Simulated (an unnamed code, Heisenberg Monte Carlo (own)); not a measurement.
# YCo2: the spin model worked by hand

The couplings of YCo2 come from one DFT run. What ordering temperature do they give in mean field, and can the program's values be reproduced by hand?

Main program and level: unnamed code; LDA; plane-wave spin-polarised DFT, collinear, default PAW files, exchange couplings from one run's states.

In doubt: couplings from runs with rigid moments are approximate, which bears on exchange couplings and what follows from them.

## Step 1: The starting structure

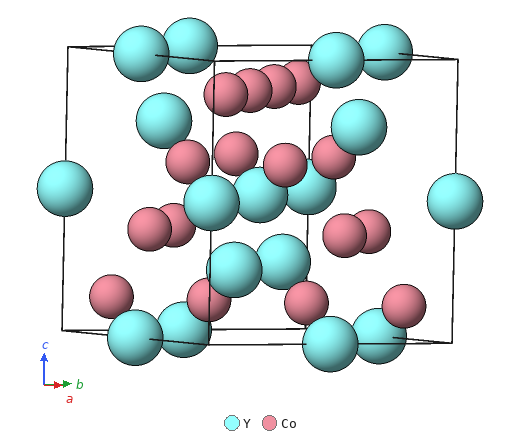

The starting structure, seen slightly off an axis (yttrium teal, cobalt pink). This picture shows the conventional cell, with its axes. Some periodic images of atoms are drawn too.

Structure file:

```cif
data_structure
_symmetry_space_group_name_H-M 'Fd-3m:1'
_symmetry_Int_Tables_number 227
_cell_length_a 7.2150
_cell_length_b 7.2150
_cell_length_c 7.2150
_cell_angle_alpha 90.000
_cell_angle_beta 90.000
_cell_angle_gamma 90.000
_cell_volume 375.59
loop_
_atom_site_label
_atom_site_type_symbol
_atom_site_symmetry_multiplicity
_atom_site_Wyckoff_symbol
_atom_site_fract_x
_atom_site_fract_y
_atom_site_fract_z
_atom_site_occupancy
Y1 Y 8 b 0.00000 0.00000 0.50000 1
Co1 Co 16 c 0.12500 0.12500 0.12500 1
```

## Step 2: The couplings

The input, input.yaml:

```yaml
crystal:
  lattice:
    - [0.0, 3.6075, 3.6075]
    - [3.6075, 0.0, 3.6075]
    - [3.6075, 3.6075, 0.0]
  atoms:
    - { symbol: "Y", position: [0.0, 0.0, 0.0] }
    - { symbol: "Y", position: [0.25, 0.25, 0.25] }
    - { symbol: Co, position: [0.625, 0.625, 0.625], spin: 1.1 }
    - { symbol: Co, position: [0.125, 0.625, 0.625], spin: 1.1 }
    - { symbol: Co, position: [0.625, 0.625, 0.125], spin: 1.1 }
    - { symbol: Co, position: [0.625, 0.125, 0.625], spin: 1.1 }
magnetization:
  spin_polarized: true
kpoints:
  mp_grid: { grid: [8, 8, 8] }
  band_path:
    path:
      - [0.0, 0.0, 0.0]
      - [0.5, 0.0, 0.5]
      - [0.625, 0.25, 0.625]
      - [0.375, 0.375, 0.75]
      - [0.0, 0.0, 0.0]
      - [0.5, 0.5, 0.5]
      - [0.5, 0.25, 0.75]
    npoints: 11
hamiltonian:
  xc: lda
scf:
  occupations: { method: fermi_dirac, width: 0.05 }
  lower_state_search: "off"
output:
  write_bands: true
  eigenstates:
    nscf_kmesh: { grid: [8, 8, 8] }
    top_band: c90
    exchange_couplings: { magnetic: [{ species: Co }] }
checkpoint:
  read: ground.run
```

Run with:

```console
$ dft run input.yaml --threads 4 --pin off --max-ram 8192MiB --backend cpu --events-out ev --progress --plain --runs-dir out
```

Numbers of over 12 decimals in the logs are rounded to 6 here.

What it wrote:

```text
[...]
k-point 0 ↑: bands = [... 41 lower, 13.8162, 14.1268, 14.1268, 14.7934, 14.7934, 14.7934, 15.0198, 15.0198, ... 8 higher]
  k-point 1 ↑: bands = [... 41 lower, 13.8100, 14.2125, 14.2125, 14.6882, 14.7507, 14.7507, 14.7934, 15.1929, ... 8 higher]
  k-point 2 ↑: bands = [... 41 lower, 13.8139, 13.8139, 14.0340, 14.0340, 14.7932, 15.1035, 15.2750, 15.2750, ... 8 higher]
  k-point 28 ↓: bands = [... 41 lower, 14.2458, 14.5626, 14.5626, 15.1581, 15.1581, 15.6365, 15.6365, 16.8567, ... 8 higher]
[key lines of the parts left out:]
SCF converged after 3 iterations
Magnetization: 3.5912 μB (46.7956 up, 43.2044 down)
Free energy (F): -27743.167905 eV
Fermi energy:    14.836896 eV
```

The job ended after 9.6 min (4 threads of Arm Neoverse V1, shared host; peak memory 1.9 GiB).

This run about the ferromagnetic state, at constrained moments, gave the couplings below. The convention is E = −Σ J_ij e_i·e_j over ordered pairs of unit vectors, so every pair counts twice and J > 0 favours parallel moments. The Co atoms that carry the moments see the same couplings, so one of them stands for all; s is +1 for neighbours whose moment is parallel in this state and −1 for opposed ones.

| distance (Å) | neighbours z | s | J (meV) |
| --- | --- | --- | --- |
| 2.55 | 6 | +1 | 12 |
| 4.42 | 12 | +1 | 0.723 |
| 5.10 | 6 | +1 | 0.135 |
| 5.10 | 6 | +1 | -0.367 |
| 5.70 | 12 | +1 | -0.0595 |
| 6.75 | 24 | +1 | -0.226 |

Shells beyond 6.75 Å are left out: from this cut on the running sum stays, over the next shells, within 2.5 % of the sum out to 7.7 Å, so closeness to the program's value is partly built in; the exercise shows the formula.

## Step 3: The molecular field

In mean field each spin sees h = 2 J₀ m along its own direction, with J₀ = Σ z s J (the 2 comes from counting each pair twice). For classical unit spins m = coth x − 1/x with x = h/k_BT, which is x/3 for small x, so order sets in at k_BT = 2 J₀/3.

| distance (Å) | z × s × J | term (meV) | running J₀ (meV) | 2 J₀/3k_B (K) |
| --- | --- | --- | --- | --- |
| 2.55 | 6 × (+1) × (12) | 72 | 72 | 557 |
| 4.42 | 12 × (+1) × (0.723) | 8.68 | 80.7 | 624 |
| 5.10 | 6 × (+1) × (0.135) | 0.81 | 81.5 | 630 |
| 5.10 | 6 × (+1) × (-0.367) | -2.20 | 79.3 | 613 |
| 5.70 | 12 × (+1) × (-0.0595) | -0.714 | 78.6 | 608 |
| 6.75 | 24 × (+1) × (-0.226) | -5.42 | 73.1 | 566 |

With k_B = 0.08617 meV/K: T = 2 × 73.15 / (3 × 0.08617) = 566 K. The program, summing all shells, gives 567 K.

## Step 4: Outcome

| Item | Value |
| --- | --- |
| J₀ from the table | 73.1 meV |
| mean-field temperature by hand | 566 K |
| mean-field temperature of the program | 567 K |

**Reading.** The table gives J₀ = 73.1 meV and a mean-field temperature of 566 K, 0.21 % from the program's value. Summed by distance, the neighbours at 2.55 Å support the order most, with 72 meV. The negative terms, 3 of 6, work against the order and lower J₀ by 8.34 meV together. Fluctuations lower the estimate: 307 K by Tyablikov, 343 K by Monte Carlo (own code), smoothed heat-capacity peak and 374 K by its susceptibility peak, against 567 K in mean field.

**Limits.** Couplings at another state differ pair by pair by 39 % of their summed size (both at rigid moments); this tests the other formula, not the couplings tabled. In sibling runs with other settings (the kind of rotation; 1 of 1 at rigid moments) this order has 470 K in mean field. This exercise is set only for crystals whose listed pairs give the program's mean-field value within 4 %, so that agreement is no test of the method. Temperatures are for classical spins of fixed length. Moments collapsed or turned in other starts, so a Heisenberg model is a rough guide here. The cell is a database entry; whether it is the phase that this substance takes at low temperature was not checked, so the results belong to this structure alone. The program's own search for lower states was off in the run that this rests on.

[Logs and program files are shortened in this print: banners, set-up blocks, solver, clock and traceback lines can be left out without a mark of their own.]

[Logs are printed without paths, hosts, clocks, repeated set-up lines and the standing remarks that a program may print on its own settings, such as how far it seeks lower states.]

[Hosts, paths, dates, database ids (printed as entryN), source tags and the programs' standing remarks are cut or masked in the printed files.]

[Where a cell is said to come from a database of computed structures, the database is the Materials Project.]
